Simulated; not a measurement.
**SrHfO3 (Pm-3m): band gap by G0W0 on HSE06**

Aim: the quasiparticle gap of SrHfO3 (Pm-3m), starting from HSE06.

Program: the unnamed code. Level of theory: HSE06, then G0W0 on it, plane waves, PAW. Results are calculated unless marked as measured.

**1. Starting point**

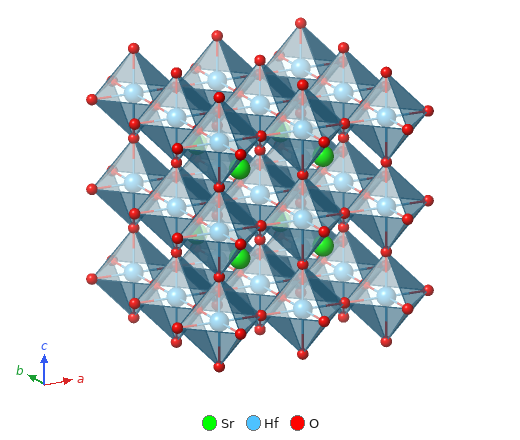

The cell as given, from a free direction (strontium green, hafnium blue, oxygen red). 2×2×2 cells are drawn. Some periodic images of atoms are drawn too.

The cell and positions come from the Crystallography Open Database and are kept as given unless a step says otherwise. Spin-orbit coupling is left out unless a step names it. The default PAW set here is soft_1. Its files were made with PBE.

**2. The starting point: HSE06**

HSE06 mixes in a quarter of exact exchange at short range.

This step: DFT, HSE06, plane waves, PAW.

File input.yaml:

```yaml
crystal:
  lattice:
    - [4.1138, 0.0, 0.0]
    - [0.0, 4.1138, 0.0]
    - [0.0, 0.0, 4.1138]
  atoms:
    - { symbol: Sr, position: [0.5, 0.5, 0.5] }
    - { symbol: Hf, position: [0.0, 0.0, 0.0] }
    - { symbol: O, position: [0.5, 0.0, 0.0] }
    - { symbol: O, position: [0.0, 0.5, 0.0] }
    - { symbol: O, position: [0.0, 0.0, 0.5] }
kpoints:
  mp_grid: { grid: [4, 4, 4] }
  band_path:
    path: [[0.0, 0.0, 0.0], [0.0, 0.5, 0.0], [0.5, 0.5, 0.0], [0.5, 0.5, 0.5]]
    npoints: 1
hamiltonian:
  xc: hse06
  pseudopotentials: { kind: paw, paw: { folder: "./paw" } }
scf:
  occupations: { method: fixed }
  n_extra_bands: 5
output:
  eigenvalues: true
```

Run with:

```bash
$ dft run input.yaml --threads 3 --pin off --max-ram 92160MiB --backend cuda --events-out ev --progress --plain --runs-dir out --devices 1 --max-vram 13GiB
```

Numbers of over 12 decimals in the logs are rounded to 6 here.

The program printed:

```text
scf.n_extra_bands = 5 over 27 filled bands (N_el = 54.0): the run solves 32 bands
GPUs: using 1 of 1 available (devices: 1).
Engine: dft, x86_64-unknown-linux-gnu
Pseudopotentials: kind: paw
Pseudopotential: Sr, paw, valence charge 10, recommended cutoff 420 eV (normal), <dir>
Pseudopotential: Hf, paw, valence charge 26, recommended cutoff 420 eV (normal), <dir>
Pseudopotential: O, paw, valence charge 6, recommended cutoff 420 eV (normal), <dir>
Functional definition: HSE06
  parameter a = 0.25
  parameter omega = 0.11/bohr
  exchange = pbe_x - a*pbe_x_sr(omega) + a*exact_x_sr(omega)
  correlation = pbe_c
davidson cushion auto → on  (no smearing: the cushion is to keep the highest requested band from converging to the state above it; pin scf.eigensolver.cushion to override)
device memory: the entry about to start is reckoned to put 0.7 GiB on a device that reports 76.6 GiB free (of which the cap on the GPU budget leaves the run 13.0 GiB)
GPU FFT provider: cuFFT
GPU libraries: cuBLAS 13.8.2, cuFFT 12.4.0, cuSOLVER 12.3.4
Crystal: 5 atoms, lattice volume = 69.619 Å³
Basis set: ecut = 420 eV, 1357 PW (Γ)
Bands: 32, of which v1, the nominal top of the filled ones, is band 27 counted from 1 (26 counted from 0)
Symmetry: 48 space group operations
Space group: Pm-3m (ITA 221), of the structure as read, at distance tolerance 4.1e-5 Å
k-points: 10 of 64
Non-local potential: Sr, projectors of the file, l = 0: 3, l = 1: 2, l = 2: 2
Non-local potential: Hf, projectors of the file, l = 0: 3, l = 1: 2, l = 2: 2, l = 3: 3
Non-local potential: O, projectors of the file, l = 0: 2, l = 1: 2, l = 2: 1
PAW form: soft (Blöchl's): semilocal exchange-correlation on the pseudo side does not see the compensation charge
PAW frozen core: Sr, regenerated for the run's functional, and the local potential with it (the file was generated under x = pbe(κ = 0.804, μ = 0.219515), c = pbe(β = 0.066725))
PAW frozen core: Hf, regenerated for the run's functional, and the local potential with it (the file was generated under x = pbe(κ = 0.804, μ = 0.219515), c = pbe(β = 0.066725))
PAW frozen core: O, regenerated for the run's functional, and the local potential with it (the file was generated under x = pbe(κ = 0.804, μ = 0.219515), c = pbe(β = 0.066725))
PAW one-centre angular grid: Sr, 110 points (default); XC on 64 Gauss nodes
PAW one-centre angular grid: Hf, 590 points (default); XC on 64 Gauss nodes
PAW one-centre angular grid: O, 110 points (default); XC on 96 Gauss nodes
Initial density: superposition of atomic densities (chi_scale 0.1, normalization cell, long waves kept (reshape's long-wave potential 0.00 eV rms))
Initial wavefunctions: pseudopotential atomic-orbital guess
GPU buffer pool allocated for 27000 grid points (all kernels)
GPU transforms: local potential and band sums: pruned to the plane-wave sphere, on 27×27×27
Functional: x = pbe(κ = 0.804, μ = 0.219515), c = pbe(β = 0.066725), warm-up for x = pbe(κ = 0.804, μ = 0.219515) + 0.25 (exact − pbe) at short range (hse, ω = 0.207870 Å⁻¹), c = pbe(β = 0.066725); HSE06 as pw.x's `hse` composes it (authors' and Libxc's form: `xc: wpbeh`)
SCF iter   1: F=—  HF=-20978.480508 eV  |F-HF|=—  |Δ(HF+E_count)|=         —  Δρ=7.90e-2  dr2=3.56e0  ethr=1.00e-1  ⟨swp⟩=6.7  Hψ=960  notcnv=0
preconditioner: auto → none  [insulator: Δε(μ)=2.483 eV  Ē_g=15.386 eV  n_scr=18 (ndim 8)  ℏωp=29.5 eV  f_vac=0.000]
SCF iter   2: F=—  HF=-20978.007305 eV  |F-HF|=—  |Δ(HF+E_count)|=   4.73e-1  Δρ=4.07e-2  dr2=1.10e0  ethr=6.59e-3  ⟨swp⟩=4.7  Hψ=1001  notcnv=0
SCF iter   3: F=—  HF=-20977.762475 eV  |F-HF|=—  |Δ(HF+E_count)|=   2.45e-1  Δρ=2.02e-2  dr2=1.41e-1  ethr=2.03e-3  ⟨swp⟩=3.8  Hψ=905  notcnv=0
SCF iter   4: F=—  HF=-20977.777180 eV  |F-HF|=—  |Δ(HF+E_count)|=   1.47e-2  Δρ=6.34e-3  dr2=1.61e-2  ethr=2.60e-4  ⟨swp⟩=3.5  Hψ=794  notcnv=0  defer=1
SCF iter   5: F=—  HF=-20977.785262 eV  |F-HF|=—  |Δ(HF+E_count)|=   8.08e-3  Δρ=2.56e-3  dr2=1.66e-3  ethr=2.98e-5  ⟨swp⟩=4.1  Hψ=1016  notcnv=0
iter 6 solved again at ethr=2.18e-7 eV; its pass at ethr=3.07e-6 eV (dr2=1.18e-4 eV) is discarded
SCF iter   6: F=-20977.786390 eV  HF=-20977.786342 eV  |F-HF|=4.87e-5  |Δ(HF+E_count)|=   1.08e-3  Δρ=5.30e-4  dr2=1.21e-4  ethr=2.18e-7  ⟨swp⟩=3.1  Hψ=1645  notcnv=0  defer=1
SCF 1 stopped early in 6 iterations: F = -20977.786390 eV  dr2 = 1.21e-4
  greatest PAW one-centre occupation: 0.999 electrons in one spin orbital (limit 2), on the Hf atom at site 1 (counted from 0), in its partial waves of l = 0
device memory: the entry about to start is reckoned to put 1.3 GiB on a device that reports 77.1 GiB free (of which the cap on the GPU budget leaves the run 13.0 GiB)
GPU FFT provider: cuFFT
GPU libraries: cuBLAS 13.8.2, cuFFT 12.4.0, cuSOLVER 12.3.4
Initial density: handed on by an earlier stage of this run
Initial wavefunctions: those handed on with the density
GPU buffer pool allocated for 27000 grid points (all kernels)
GPU transforms: local potential and band sums: pruned to the plane-wave sphere, on 27×27×27
Functional: x = pbe(κ = 0.804, μ = 0.219515) + 0.25 (exact − pbe) at short range (hse, ω = 0.207870 Å⁻¹), c = pbe(β = 0.066725); HSE06 as pw.x's `hse` composes it (authors' and Libxc's form: `xc: wpbeh`)
Exchange kernel: α = 0.2500, screened, ω = 0.2079 Å⁻¹, Wigner–Seitz truncation, v(0) = 1037.1632 eV·Å³, q-mesh 4×4×4, nearest image of the exchange supercell L = 16.46 Å, pair-density grid 20×20×20, without the augmentation charges, whose exchange is taken in its separable form by FFT convolution over the k-point mesh (sized by the pseudopotential files, 30×30×30 at the most), smooth part of the exact exchange by density-matrix convolution in up to 2.45 GiB of GPU memory as planned if the GPU has room (build and FFT work areas not counted)
Frozen-core exchange: fock
SCF iter   1: F=—  HF=-20980.348752 eV  |F-HF|=—  |Δ(HF+E_count)|=         —  Δρ=9.26e-3  dr2=6.75e-2  ethr=2.24e-6  ⟨swp⟩=7.5  Hψ=1663  notcnv=0
preconditioner: auto → none  [insulator: Δε(μ)=5.532 eV  Ē_g=20.024 eV  n_scr=18 (ndim 8)  ℏωp=31.5 eV  f_vac=0.016]
SCF iter   2: F=—  HF=-20980.287745 eV  |F-HF|=—  |Δ(HF+E_count)|=   6.10e-2  Δρ=5.76e-3  dr2=1.62e-2  ethr=2.24e-6  ⟨swp⟩=4.9  Hψ=1310  notcnv=0
SCF iter   3: F=—  HF=-20980.283219 eV  |F-HF|=—  |Δ(HF+E_count)|=   4.53e-3  Δρ=1.96e-3  dr2=4.01e-3  ethr=2.24e-6  ⟨swp⟩=4.0  Hψ=1175  notcnv=0
SCF iter   4: F=—  HF=-20980.306488 eV  |F-HF|=—  |Δ(HF+E_count)|=   2.33e-2  Δρ=1.47e-3  dr2=1.95e-3  ethr=2.24e-6  ⟨swp⟩=4.3  Hψ=1161  notcnv=0
SCF iter   5: F=—  HF=-20980.305645 eV  |F-HF|=—  |Δ(HF+E_count)|=   8.42e-4  Δρ=2.25e-4  dr2=6.74e-5  ethr=2.24e-6  ⟨swp⟩=3.5  Hψ=903  notcnv=0
SCF iter   6: F=-20980.305915 eV  HF=-20980.305928 eV  |F-HF|=1.21e-5  |Δ(HF+E_count)|=   2.82e-4  Δρ=1.29e-4  dr2=1.40e-5  ethr=7.27e-8  ⟨swp⟩=4.1  Hψ=1085  notcnv=0
SCF 2 stopped early in 6 iterations: F = -20980.305915 eV  dr2 = 1.40e-5
  greatest PAW one-centre occupation: 1.002 electrons in one spin orbital (limit 2), on the Hf atom at site 1 (counted from 0), in its partial waves of l = 0
hybrid outer 1: dexx = +2.598e-2 eV, tail = 9.68e-4 eV
GPU FFT provider: cuFFT
GPU libraries: cuBLAS 13.8.2, cuFFT 12.4.0, cuSOLVER 12.3.4
GPU buffer pool allocated for 27000 grid points (all kernels)
GPU transforms: local potential and band sums: pruned to the plane-wave sphere, on 27×27×27
Exchange kernel: α = 0.2500, screened, ω = 0.2079 Å⁻¹, Wigner–Seitz truncation, v(0) = 1037.1632 eV·Å³, q-mesh 4×4×4, nearest image of the exchange supercell L = 16.46 Å, pair-density grid 20×20×20, without the augmentation charges, whose exchange is taken in its separable form by FFT convolution over the k-point mesh (sized by the pseudopotential files, 30×30×30 at the most), smooth part of the exact exchange by density-matrix convolution in up to 2.45 GiB of GPU memory as planned if the GPU has room (build and FFT work areas not counted)
Frozen-core exchange: fock
SCF iter   1: F=—  HF=-20980.305280 eV  |F-HF|=—  |Δ(HF+E_count)|=         —  Δρ=9.64e-5  dr2=3.47e-6  ethr=8.96e-6  ⟨swp⟩=2.0  Hψ=710  notcnv=0
preconditioner: auto → none  [insulator: Δε(μ)=5.367 eV  Ē_g=19.834 eV  n_scr=18 (ndim 8)  ℏωp=31.5 eV  f_vac=0.020]
SCF iter   2: F=—  HF=-20980.305289 eV  |F-HF|=—  |Δ(HF+E_count)|=   8.54e-6  Δρ=5.25e-5  dr2=1.54e-6  ethr=5.62e-9  ⟨swp⟩=4.4  Hψ=1189  notcnv=0
iter 3 solved again at ethr=9.77e-11 eV; its pass at ethr=2.71e-9 eV (dr2=5.28e-8 eV) is discarded
SCF iter   3: F=-20980.305288 eV  HF=-20980.305288 eV  |F-HF|=1.39e-8  |Δ(HF+E_count)|=   3.64e-7  Δρ=1.59e-5  dr2=8.44e-8  ethr=9.77e-11  ⟨swp⟩=3.1  Hψ=1640  notcnv=0
SCF 3 converged in 3 iterations: F = -20980.305288 eV  dr2 = 8.44e-8
hybrid outer 2: dexx = +3.310e-6 eV, tail = 3.15e-7 eV, Δε = 7.95e-3 eV (about 4.25e-4 eV left of the loop's levels)
the search or the solves at the SCF's close seem to have found levels that the self-consistency loop had missed (the run counts 1). By its estimate they hold under 1e-12 electrons; where the run keeps them, the occupations were computed again with them
device memory: the entry about to start is reckoned to put 0.4 GiB on a device that reports 69.7 GiB free (of which the cap on the GPU budget leaves the run 13.0 GiB)
NSCF: frozen V_eff on 4 k-points
hybrid SCF converged: 2 outer / 9 inner (+6 warm-up), last move |dexx| = 3.31e-6 eV, tail = 3.15e-7 eV
Stability not checked: this state was not tested for a lower state beside it, because the functional holds exact exchange (a hybrid, or Hartree-Fock), whose exchange loop this test does not read (fock_operator; see scf.lower_state_search)
Free energy (F): -20980.305288 eV
Frozen-core exchange: fock
Harris-Foulkes:  -20980.305288 eV  (|F-HF|=1.39e-8)
Internal energy: -20980.305288 eV  (E = F + TS)
E sigma→0 (E₀):  -20980.305288 eV
Fermi energy:    9.379870 eV
--- Per-component energies (eV) ---
  E_band       = -277.562670
  E_kinetic    = 1146.379421
  E_local      = -9517.938397  (includes V_loc(G=0)·N_el)
  E_nonlocal   = 436.480594
  E_hartree    = 4347.577115
  E_xc         = -524.384142
  E_vxc        = -545.135037  (∫ρ·V_xc dr)
  E_exx        = -197.515853  (= α·E_x^exact, valence–valence)
  E_paw        = -10807.678949  (= ΣΔE_a)
  E_vpaw       = -97.480029  (= ΣTr[D̂ρ^β])
  E_aug_tail   = 0.002357  (compensation charges beyond the density's cutoff)
  E_ewald      = -5863.927668
  E_core_change = 0.700234  (= ΣΔE_core)
  E_smearing   = -0.000000  (= −TS)
  E_closure    = -0.000000  (closes the sum)
  Σ components = -20980.305288   (vs F -20980.305288, Δ=0.00e0)
--- Band table (eV; the first three rows and the last of 10) ---
  k-point 0: bands = [... 23 lower, 8.3226, 9.0927, 9.0927, 9.0927, 14.7474, 14.7474, 14.7474, 15.5955, ... 1 higher]
  k-point 1: bands = [... 23 lower, 7.8080, 7.9793, 8.9474, 8.9474, 15.0136, 16.0965, 16.0965, 16.6507, ... 1 higher]
  k-point 2: bands = [... 23 lower, 7.2015, 7.6758, 8.8675, 8.8675, 15.3602, 17.5757, 17.7325, 17.7923, ... 1 higher]
  k-point 9: bands = [... 23 lower, 5.6568, 9.3799, 9.3799, 9.3799, 17.2748, 17.2748, 17.2748, 19.5768, ... 1 higher]
```

It took 28 s on 1 × NVIDIA H100 80GB HBM3 (shared by 6 runs) with 3 threads of AMD EPYC 7R13 (Zen 3), shared host; peak memory 1.1 GiB.

The column dr2 measures how far the density is from self-consistency, as an energy; F and HF (Harris–Foulkes) agree once it is small.

Numbers from this step:

```
gap                     : 5.368 eV
valence top at          : R
conduction bottom at    : Γ
least direct gap        : 5.655 eV
exact-exchange fraction : 0.25
```

Over mesh and listed points the gap is 5.368 eV, from k = (0.500, 0.500, 0.500) to k = Γ. The least direct gap found is 5.655 eV, at k = Γ.

[end of part 1 of 2]

[Paths, hosts, dates, memory and timing lines, banners, echoed tables and standing remarks are left out of the program output.]

[Logs are printed without paths, hosts, clocks, repeated set-up lines and the standing remarks that a program may print on its own settings, such as how far it seeks lower states.]

[Runs of the session that timed out or met a known fault of the program may be left out.]

[Cells called generated may have been cut or substituted from an entry of the Crystallography Open Database or the Materials Project.]

[Hosts, paths, dates, database ids (printed as entryN), source tags and the programs' standing remarks are cut or masked in the printed files.]

[Where an RPA ε∞ is given, it is that of the G0W0 mesh and is not shown converged in it. Names of k-points follow the symmetry that the program found, which can be lower than the space group named. Band edges on a path are those of the sampled points; other points can move an edge, and change direct to indirect where valleys lie close.]

[Hybrid gaps are those of their k-mesh and are not shown converged in it.]
